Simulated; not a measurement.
## Geometry relaxation of Ga$_{4}$N$_{4}$Cl (part 1 of 3)

System: Ga$_{4}$N$_{4}$Cl (slab, 9 atoms in the cell).
Method: DFT PBE, scalar-relativistic, plane waves, PAW, PAW set soft_1, spin-polarised.

The structure derives from an entry of the Crystallography Open Database. The input holds or restrains some coordinates. Forces given for the steps count only the free coordinates. Figures and captions count atoms from 1; the log counts them from 0 in places.

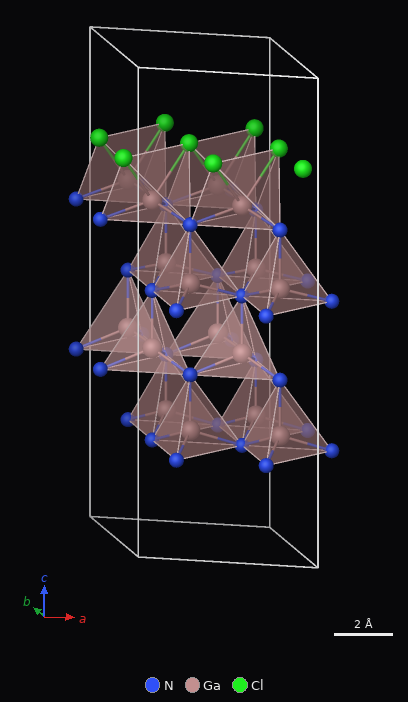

*The structure as given in the input (polyhedral view of the 2 × 2 repeat of the cell, with the vacuum cut short, seen slightly off an axis; polyhedra are completed across the faces of the cell). An atom can appear more than once, as a periodic image.*

Input file
```yaml
crystal:
  lattice:
    - [3.2186527283, 0.0, 0.0]
    - [-1.6093263641, 2.7874350287, 0.0]
    - [0.0, 0.0, 24.0282567052]
  atoms:
    - { symbol: "N", position: [0.3333333333, 0.6666666667, 0.1664706703] }
    - { symbol: Ga, position: [0.6666666667, 0.3333333333, 0.1933704612] }
    - { symbol: "N", position: [0.6666666667, 0.3333333333, 0.2755815424] }
    - { symbol: Ga, position: [0.3333333333, 0.6666666667, 0.3024813333] }
    - { symbol: "N", position: [0.3333333333, 0.6666666667, 0.3877403263] }
    - { symbol: Ga, position: [0.6666666667, 0.3333333333, 0.4109604561] }
    - { symbol: "N", position: [0.6666666667, 0.3333333333, 0.4977455387] }
    - { symbol: Ga, position: [0.3333333333, 0.6666666667, 0.5213968229] }
    - { symbol: Cl, position: [0.8333333333, 1.0, 0.5997656597], spin: 1.0 }
basis:
  ecutwfc: 420
kpoints:
  mp_grid: { grid: [9, 9, 1] }
hamiltonian:
  xc: pbe
  pseudopotentials: { kind: paw, paw: { folder: soft_1 } }
scf:
  occupations: { method: gaussian, width: 0.05 }
output:
  forces: true
  eigenvalues: true
  populations: true
magnetization:
  spin_polarized: true
relax:
  adjacent_minimum: "off"
  f_tol: 0.025
  max_steps: 16
  constraints: [{ sites: [0, 1, 2, 3, 4, 5, 6, 7] }, { sites: [8], fix: xy }]
efield:
  axis: 3
  dipole_correction: true
  ramp_width: 0.04
```

Machine: 2 threads of Arm Neoverse V2, 24 GiB of memory available, shared host.

Launch command:
```bash
dft run input.yaml --threads 2 --pin off --max-ram 6144MiB --backend cpu --events-out ev --progress --plain --runs-dir out
```

What the program printed
```
Engine: dft, aarch64-unknown-linux-gnu
Pseudopotentials: kind: paw
Pseudopotential: N, paw, valence charge 5, recommended cutoff 420 eV (normal), [file]
Pseudopotential: Ga, paw, valence charge 13, recommended cutoff 420 eV (normal), [file]
Pseudopotential: Cl, paw, valence charge 7, recommended cutoff 420 eV (normal), [file]
Functional definition: PBE
  parameter kappa = 0.804
  parameter beta = 0.06672455060314922
  exchange = pbe_x(kappa = kappa, mu = beta*pi^2/3)
  correlation = pbe_c(beta = beta)
Crystal: 9 atoms, lattice volume = 215.576 Å³
Basis set: ecut = 420 eV, 4317 PW (Γ), exchange–correlation on 48×48×324 points (8 copies of the dense FFT grid, shifted against one another)
Bands: 49, of which v1, the nominal top of the filled ones, is band 40 counted from 1 (39 counted from 0)
Symmetry: 1 space group operations
k-points: 41 of 81 (time reversal used)
Non-local potential: N, projectors of the file, l = 0: 2, l = 1: 2, l = 2: 1
Non-local potential: Ga, projectors of the file, l = 0: 2, l = 1: 2, l = 2: 3, l = 3: 1
Non-local potential: Cl, projectors of the file, l = 0: 2, l = 1: 2, l = 2: 1
PAW form: soft (Blöchl's): semilocal exchange-correlation on the pseudo side does not see the compensation charge
PAW one-centre angular grid: N, 110 points (default); XC on 64 Gauss nodes
PAW one-centre angular grid: Ga, 590 points (default); XC on 64 Gauss nodes
PAW one-centre angular grid: Cl, 110 points (default); XC on 64 Gauss nodes
Initial density: superposition of atomic densities (neutral atoms: chi_scale 0, normalization atom)
Starting moments: Σ|m| = 1 μB on 1 of 9 sites
Initial wavefunctions: pseudopotential atomic-orbital guess
Functional: x = pbe(κ = 0.804, μ = 0.2195149727645171), c = pbe(β = 0.06672455060314922)
SCF iter   1: F=—  HF=-17757.379528 eV  |F-HF|=—  |Δ(HF+E_count)|=         —  Δρ=5.66e-2 (↑5.66e-2 ↓5.61e-2)  dr2=5.76e1  dr2_m=3.92e-2  M=0.686 μB ∫|m|=0.709 μB  β_m=0.30  ethr=3.10e-3  p=-0.000 e·Å  D=-7.91e-9 V/Å  ΔV_dip=0.00 eV  dr2_dipole=2.28e1  V_vac-E_F(+/−)=8.70/8.70 eV  ⟨swp⟩=7.8  Hψ=18222  notcnv=0  defer=24
efield: sawtooth ramp at fractional position 0.8631 (placed from the atoms, in the widest stretch of the axis that holds none; the zero of the levels goes with the place), width 0.0400; the density the first Hamiltonian is built on has a dipole p = -0.000 e·Å; the dipole correction subtracts the counter field D = -7.91e-9 V/Å, which shifts the + side's vacuum level by +0.00 eV against the − side's; the planar-averaged density in the ramp window peaks in size at 7.7e-8 e/Å³
preconditioner: auto → LDOS  [metal: Δε(μ)=0.040 eV  Ē_g=15.221 eV  σ=0.050 eV  W_gap=0.42  n_scr=34 (ndim 8)  ℏωp=22.5 eV  f_vac=0.448  D(μ)=1.47/eV (n_scr^D=8)]
spin=Collinear: LDOS preconditioning applied to the charge; magnetization (m = ρ↑ − ρ↓) channel mixes plain (no charge-response kernel on spin).
SCF iter   2: F=—  HF=-17880.142823 eV  |F-HF|=—  |Δ(HF+E_count)|=    1.23e2  Δρ=1.88e-1 (↑1.86e-1 ↓1.88e-1)  dr2=7.63e3  dr2_m=1.54e-1  M=0.243 μB ∫|m|=0.342 μB  β_m=0.30  ethr=3.10e-3  p=1.402 e·Å  D=1.18e0 V/Å  ΔV_dip=-28.29 eV  dr2_dipole=6.64e3  V_vac-E_F(+/−)=-4.27/24.01 eV  ⟨swp⟩=22.5  Hψ=38683  notcnv=0  defer=480  κ⁻¹=1.0e0(r=1)
SCF iter   3: F=—  HF=-17751.658706 eV  |F-HF|=—  |Δ(HF+E_count)|=    1.28e2  Δρ=3.34e-2 (↑3.08e-2 ↓3.34e-2)  dr2=1.54e1  dr2_m=9.49e-2  M=-0.000 μB ∫|m|=0.079 μB  β_m=0.30  ethr=3.10e-3  p=0.070 e·Å  D=5.92e-2 V/Å  ΔV_dip=-1.42 eV  dr2_dipole=5.09e0  V_vac-E_F(+/−)=7.59/9.01 eV  ⟨swp⟩=10.2  Hψ=24398  notcnv=0  defer=279  κ⁻¹=3.1e-4(r=2)
SCF iter   4: F=—  HF=-17749.823754 eV  |F-HF|=—  |Δ(HF+E_count)|=    1.83e0  Δρ=1.78e-2 (↑1.60e-2 ↓1.78e-2)  dr2=7.55e0  dr2_m=4.92e-2  M=-0.001 μB ∫|m|=0.062 μB  β_m=0.30  ethr=3.10e-3  p=0.174 e·Å  D=1.46e-1 V/Å  ΔV_dip=-3.50 eV  dr2_dipole=5.55e0  V_vac-E_F(+/−)=5.18/8.67 eV  ⟨swp⟩=5.8  Hψ=9476  notcnv=0  defer=278  κ⁻¹=1.4e-4(r=3)
SCF iter   5: F=—  HF=-17749.535567 eV  |F-HF|=—  |Δ(HF+E_count)|=   2.88e-1  Δρ=1.15e-2 (↑1.03e-2 ↓1.15e-2)  dr2=5.28e0  dr2_m=2.41e-2  M=0.010 μB ∫|m|=0.053 μB  β_m=0.30  ethr=3.10e-3  p=0.181 e·Å  D=1.52e-1 V/Å  ΔV_dip=-3.64 eV  dr2_dipole=4.61e0  V_vac-E_F(+/−)=4.85/8.47 eV  ⟨swp⟩=4.6  Hψ=5740  notcnv=0  defer=264  κ⁻¹=6.0e-6(r=4)
SCF iter   6: F=—  HF=-17749.732377 eV  |F-HF|=—  |Δ(HF+E_count)|=   1.97e-1  Δρ=1.78e-2 (↑1.78e-2 ↓1.76e-2)  dr2=1.93e1  dr2_m=1.87e-3  M=0.163 μB ∫|m|=0.182 μB  β_m=0.30  ethr=3.10e-3  p=0.128 e·Å  D=1.07e-1 V/Å  ΔV_dip=-2.57 eV  dr2_dipole=1.27e1  V_vac-E_F(+/−)=5.21/7.75 eV  ⟨swp⟩=5.9  Hψ=5743  notcnv=0  defer=275  κ⁻¹=4.0e-6(r=5)
SCF iter   7: F=—  HF=-17749.340186 eV  |F-HF|=—  |Δ(HF+E_count)|=   3.92e-1  Δρ=6.33e-3 (↑5.25e-3 ↓6.33e-3)  dr2=2.57e0  dr2_m=7.62e-3  M=0.032 μB ∫|m|=0.077 μB  β_m=0.30  ethr=3.10e-3  p=0.094 e·Å  D=7.93e-2 V/Å  ΔV_dip=-1.91 eV  dr2_dipole=2.29e0  V_vac-E_F(+/−)=5.99/7.88 eV  ⟨swp⟩=4.9  Hψ=5847  notcnv=0  defer=269  κ⁻¹=1.9e-6(r=6)
SCF iter   8: F=—  HF=-17749.307520 eV  |F-HF|=—  |Δ(HF+E_count)|=   3.27e-2  Δρ=4.63e-3 (↑4.34e-3 ↓4.63e-3)  dr2=8.03e-1  dr2_m=2.63e-3  M=0.036 μB ∫|m|=0.123 μB  β_m=0.30  ethr=3.10e-3  p=0.046 e·Å  D=3.90e-2 V/Å  ΔV_dip=-0.94 eV  dr2_dipole=4.80e-1  V_vac-E_F(+/−)=6.72/7.65 eV  ⟨swp⟩=2.2  Hψ=4554  notcnv=0  defer=265  κ⁻¹=6.2e-7(r=7)
SCF iter   9: F=—  HF=-17749.301603 eV  |F-HF|=—  |Δ(HF+E_count)|=   5.92e-3  Δρ=3.63e-3 (↑3.63e-3 ↓2.03e-3)  dr2=3.09e-1  dr2_m=1.03e-2  M=-0.073 μB ∫|m|=0.218 μB  β_m=0.30  ethr=1.02e-3  p=0.026 e·Å  D=2.21e-2 V/Å  ΔV_dip=-0.53 eV  dr2_dipole=2.66e-1  V_vac-E_F(+/−)=7.10/7.63 eV  ⟨swp⟩=2.4  Hψ=4281  notcnv=0  defer=267  κ⁻¹=1.9e-7(r=8)
SCF iter  10: F=—  HF=-17749.305297 eV  |F-HF|=—  |Δ(HF+E_count)|=   3.69e-3  Δρ=5.48e-3 (↑4.79e-3 ↓5.48e-3)  dr2=1.87e-2  dr2_m=5.15e-2  M=-0.301 μB ∫|m|=0.412 μB  β_m=0.30  ethr=3.91e-4  p=0.005 e·Å  D=4.35e-3 V/Å  ΔV_dip=-0.10 eV  dr2_dipole=1.16e-2  V_vac-E_F(+/−)=7.41/7.52 eV  ⟨swp⟩=3.1  Hψ=5040  notcnv=0  defer=275
Mixer restart at iter 10: flushing history
spin-set hold released at iteration 10 (site moments contracting): the magnetisation degrees of freedom join the quasi-Newton model from the next iteration; the mixer history was flushed
SCF iter  11: F=—  HF=-17749.330876 eV  |F-HF|=—  |Δ(HF+E_count)|=   2.56e-2  Δρ=7.81e-3 (↑7.81e-3 ↓5.73e-3)  dr2=1.53e-1  dr2_m=8.93e-2  M=-0.487 μB ∫|m|=0.596 μB  β_m=0.30  ethr=2.37e-5  p=0.004 e·Å  D=3.46e-3 V/Å  ΔV_dip=-0.08 eV  dr2_dipole=1.20e-1  V_vac-E_F(+/−)=7.37/7.46 eV  ⟨swp⟩=2.6  Hψ=5870  notcnv=0  defer=260
density mixer auto → msr1: a metal under ldos (density of states about μ 0.89 of a free-electron gas's, 34 screened modes)
SCF iter  12: F=—  HF=-17749.357002 eV  |F-HF|=—  |Δ(HF+E_count)|=   2.61e-2  Δρ=8.76e-3 (↑8.76e-3 ↓4.96e-3)  dr2=5.24e-1  dr2_m=8.93e-2  M=-0.563 μB ∫|m|=0.665 μB  β_m=0.43  ethr=2.37e-5  p=0.003 e·Å  D=2.43e-3 V/Å  ΔV_dip=-0.06 eV  dr2_dipole=4.16e-1  V_vac-E_F(+/−)=7.33/7.39 eV  ⟨swp⟩=2.1  Hψ=4602  notcnv=0  defer=260  recentre
SCF iter  13: F=-17746.667188 eV  HF=-17749.428887 eV  |F-HF|=2.76e0  |Δ(HF+E_count)|=   7.19e-2  Δρ=1.08e-2 (↑1.08e-2 ↓4.27e-3)  dr2=1.60e0  dr2_m=8.97e-2  M=-0.847 μB ∫|m|=0.888 μB  β_m=0.16  ethr=2.37e-5  p=-0.003 e·Å  D=-2.84e-3 V/Å  ΔV_dip=0.07 eV  dr2_dipole=1.28e0  V_vac-E_F(+/−)=7.26/7.19 eV  ⟨swp⟩=3.9  Hψ=7815  notcnv=0  defer=270
SCF iter  14: F=-17747.570741 eV  HF=-17749.443767 eV  |F-HF|=1.87e0  |Δ(HF+E_count)|=   1.49e-2  Δρ=7.63e-3 (↑7.63e-3 ↓2.93e-3)  dr2=1.10e0  dr2_m=3.93e-2  M=-0.845 μB ∫|m|=0.887 μB  β_m=0.28  ethr=2.37e-5  p=-0.016 e·Å  D=-1.34e-2 V/Å  ΔV_dip=0.32 eV  dr2_dipole=8.30e-1  V_vac-E_F(+/−)=7.31/6.98 eV  ⟨swp⟩=4.5  Hψ=8274  notcnv=0  defer=276
SCF iter  15: F=-17748.778402 eV  HF=-17749.457004 eV  |F-HF|=6.79e-1  |Δ(HF+E_count)|=   1.32e-2  Δρ=6.23e-3 (↑2.98e-3 ↓6.23e-3)  dr2=5.01e-1  dr2_m=7.51e-3  M=-0.816 μB ∫|m|=0.883 μB  β_m=0.46  ethr=2.37e-5  p=-0.040 e·Å  D=-3.33e-2 V/Å  ΔV_dip=0.80 eV  dr2_dipole=2.15e-1  V_vac-E_F(+/−)=7.36/6.56 eV  ⟨swp⟩=5.4  Hψ=9163  notcnv=0  defer=293
SCF iter  16: F=-17749.388740 eV  HF=-17749.432431 eV  |F-HF|=4.37e-2  |Δ(HF+E_count)|=   2.46e-2  Δρ=3.13e-3 (↑3.13e-3 ↓1.45e-3)  dr2=4.86e-2  dr2_m=7.53e-3  M=-0.731 μB ∫|m|=0.770 μB  β_m=0.70  ethr=2.37e-5  p=-0.027 e·Å  D=-2.24e-2 V/Å  ΔV_dip=0.54 eV  dr2_dipole=7.30e-3  V_vac-E_F(+/−)=7.43/6.89 eV  ⟨swp⟩=5.1  Hψ=9052  notcnv=0  defer=269
SCF iter  17: F=-17749.036223 eV  HF=-17749.440858 eV  |F-HF|=4.05e-1  |Δ(HF+E_count)|=   8.43e-3  Δρ=2.32e-3 (↑2.04e-3 ↓2.32e-3)  dr2=2.44e-1  dr2_m=1.87e-3  M=-0.815 μB ∫|m|=0.870 μB  β_m=0.70  ethr=2.37e-5  p=-0.038 e·Å  D=-3.19e-2 V/Å  ΔV_dip=0.77 eV  dr2_dipole=1.69e-1  V_vac-E_F(+/−)=7.41/6.64 eV  ⟨swp⟩=3.9  Hψ=7908  notcnv=0  defer=263  recentre
SCF iter  18: F=-17749.415219 eV  HF=-17749.438877 eV  |F-HF|=2.37e-2  |Δ(HF+E_count)|=   1.98e-3  Δρ=1.33e-3 (↑1.33e-3 ↓1.21e-3)  dr2=2.29e-2  dr2_m=9.19e-4  M=-0.755 μB ∫|m|=0.811 μB  β_m=0.85  ethr=2.37e-5  p=-0.040 e·Å  D=-3.37e-2 V/Å  ΔV_dip=0.81 eV  dr2_dipole=3.94e-3  V_vac-E_F(+/−)=7.45/6.64 eV  ⟨swp⟩=2.3  Hψ=4668  notcnv=0  defer=258
SCF iter  19: F=-17749.261442 eV  HF=-17749.437608 eV  |F-HF|=1.76e-1  |Δ(HF+E_count)|=   1.27e-3  Δρ=1.75e-3 (↑1.75e-3 ↓7.04e-4)  dr2=9.94e-2  dr2_m=1.24e-3  M=-0.793 μB ∫|m|=0.845 μB  β_m=0.85  ethr=2.37e-5  p=-0.045 e·Å  D=-3.81e-2 V/Å  ΔV_dip=0.91 eV  dr2_dipole=7.92e-2  V_vac-E_F(+/−)=7.41/6.50 eV  ⟨swp⟩=3.1  Hψ=7554  notcnv=0  defer=267  recentre
SCF iter  20: F=-17749.434797 eV  HF=-17749.437277 eV  |F-HF|=2.48e-3  |Δ(HF+E_count)|=   3.32e-4  Δρ=6.21e-4 (↑6.21e-4 ↓3.74e-4)  dr2=2.62e-3  dr2_m=2.39e-4  M=-0.748 μB ∫|m|=0.802 μB  β_m=0.92  ethr=2.37e-5  p=-0.046 e·Å  D=-3.84e-2 V/Å  ΔV_dip=0.92 eV  dr2_dipole=3.15e-4  V_vac-E_F(+/−)=7.45/6.53 eV  ⟨swp⟩=2.0  Hψ=5329  notcnv=0  defer=255
SCF iter  21: F=-17749.419419 eV  HF=-17749.437598 eV  |F-HF|=1.82e-2  |Δ(HF+E_count)|=   3.21e-4  Δρ=4.25e-4 (↑4.25e-4 ↓3.87e-4)  dr2=1.10e-2  dr2_m=6.65e-5  M=-0.727 μB ∫|m|=0.781 μB  β_m=0.92  ethr=3.32e-6  p=-0.045 e·Å  D=-3.75e-2 V/Å  ΔV_dip=0.90 eV  dr2_dipole=7.30e-3  V_vac-E_F(+/−)=7.46/6.56 eV  ⟨swp⟩=2.2  Hψ=6987  notcnv=0  defer=255  recentre
SCF iter  22: F=-17749.431766 eV  HF=-17749.437513 eV  |F-HF|=5.75e-3  |Δ(HF+E_count)|=   8.50e-5  Δρ=2.81e-4 (↑2.81e-4 ↓2.69e-4)  dr2=3.61e-3  dr2_m=2.93e-5  M=-0.733 μB ∫|m|=0.787 μB  β_m=0.76  ethr=3.32e-6  p=-0.045 e·Å  D=-3.79e-2 V/Å  ΔV_dip=0.91 eV  dr2_dipole=2.04e-3  V_vac-E_F(+/−)=7.46/6.55 eV  ⟨swp⟩=2.0  Hψ=6716  notcnv=0  defer=255
SCF iter  23: F=-17749.436758 eV  HF=-17749.437337 eV  |F-HF|=5.79e-4  |Δ(HF+E_count)|=   1.76e-4  Δρ=1.15e-4 (↑1.09e-4 ↓1.15e-4)  dr2=4.49e-4  dr2_m=2.89e-6  M=-0.737 μB ∫|m|=0.791 μB  β_m=0.70  ethr=3.32e-6  p=-0.045 e·Å  D=-3.78e-2 V/Å  ΔV_dip=0.91 eV  dr2_dipole=1.52e-4  V_vac-E_F(+/−)=7.45/6.54 eV  ⟨swp⟩=1.8  Hψ=4041  notcnv=0  defer=255
SCF iter  24: F=-17749.437263 eV  HF=-17749.437308 eV  |F-HF|=4.48e-5  |Δ(HF+E_count)|=   2.91e-5  Δρ=5.92e-5 (↑5.92e-5 ↓3.44e-5)  dr2=3.72e-5  dr2_m=1.46e-6  M=-0.738 μB ∫|m|=0.793 μB  β_m=0.76  ethr=5.68e-7  p=-0.045 e·Å  D=-3.77e-2 V/Å  ΔV_dip=0.91 eV  dr2_dipole=1.24e-5  V_vac-E_F(+/−)=7.45/6.54 eV  ⟨swp⟩=1.9  Hψ=4947  notcnv=0  defer=255
SCF iter  25: F=-17749.437213 eV  HF=-17749.437306 eV  |F-HF|=9.32e-5  |Δ(HF+E_count)|=   1.53e-6  Δρ=4.39e-5 (↑4.39e-5 ↓1.63e-5)  dr2=5.30e-5  dr2_m=8.31e-7  M=-0.738 μB ∫|m|=0.793 μB  β_m=0.76  ethr=4.71e-8  p=-0.045 e·Å  D=-3.79e-2 V/Å  ΔV_dip=0.91 eV  dr2_dipole=4.22e-5  V_vac-E_F(+/−)=7.45/6.54 eV  ⟨swp⟩=2.3  Hψ=6748  notcnv=0  defer=255
SCF iter  26: F=-17749.437281 eV  HF=-17749.437305 eV  |F-HF|=2.44e-5  |Δ(HF+E_count)|=   7.83e-7  Δρ=1.90e-5 (↑1.90e-5 ↓9.30e-6)  dr2=1.37e-5  dr2_m=1.57e-7  M=-0.737 μB ∫|m|=0.793 μB  ethr=1.98e-8  p=-0.045 e·Å  D=-3.80e-2 V/Å  ΔV_dip=0.91 eV  dr2_dipole=1.11e-5  V_vac-E_F(+/−)=7.45/6.53 eV  ⟨swp⟩=21.3  Hψ=26173  notcnv=0
at 1 of the mixer's solves, the last at iteration 12, it left a direction of its history that read negative out of its fit and stepped the other way along it
SCF 1 converged in 26 iterations: F = -17749.437281 eV  dr2 = 1.37e-5
  greatest PAW one-centre occupation: 0.996 electrons in one spin orbital (limit 2), on the Ga atom at site 7 (counted from 0), in its partial waves of l = 2
```

Run time: the PBE relaxation behind this (9 atoms in its input) took 3.8 min of wall time on 2 threads of Arm Neoverse V2. The machine was shared with other jobs. The program was a development build.
